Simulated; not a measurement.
# Neighbours in BaZrO₃, shell by shell

BaZrO₃, tetragonal, space group I4/mcm (No. 140); a = 5.897 Å and c = 8.380 Å. The picture shows the structure after relaxing cell and atoms with PBEsol.

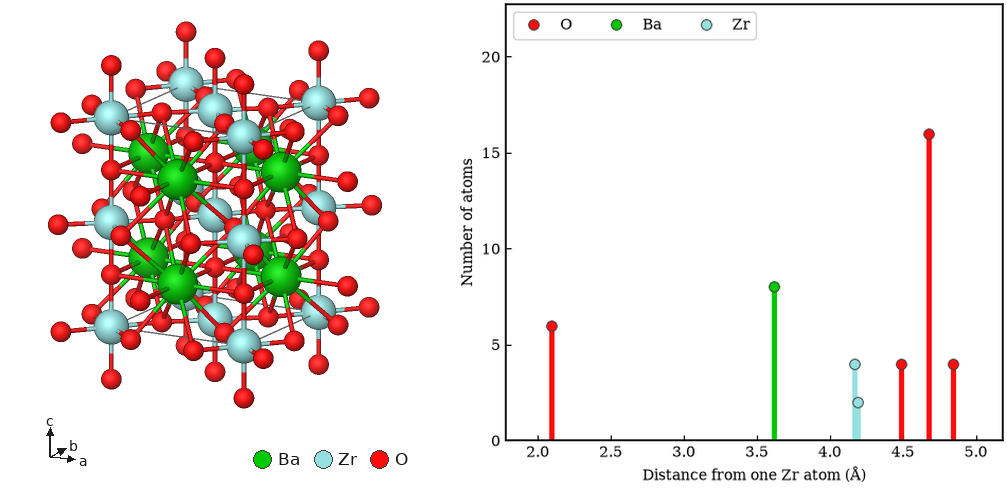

Counting outward from one Zr, the atoms come in shells: 6 O at 2.09 Å, 8 Ba at 3.62 Å, 4 Zr at 4.17 Å and 2 Zr at 4.19 Å. A pair distribution function has its peaks at these distances, each broadened by the atoms' motion. The nearest other Zr atoms lie 4.17 Å away, 1.99 times as far as the first shell.

| distance (Å) | element | atoms |
| --- | --- | --- |
| 2.095 | O | 6 |
| 3.617 | Ba | 8 |
| 4.170 | Zr | 4 |
| 4.190 | Zr | 2 |
| 4.484 | O | 4 |
| 4.676 | O | 16 |
| 4.842 | O | 4 |

BaZrO₃ normally takes another structure (Pm3̄m).

Cost of the run (cell relaxation, PBEsol, BaZrO3, 10 atoms, k-mesh 7×7×7, cutoff 420 eV): 85 s of wall time on 2 threads of Arm Neoverse V1, shared host.
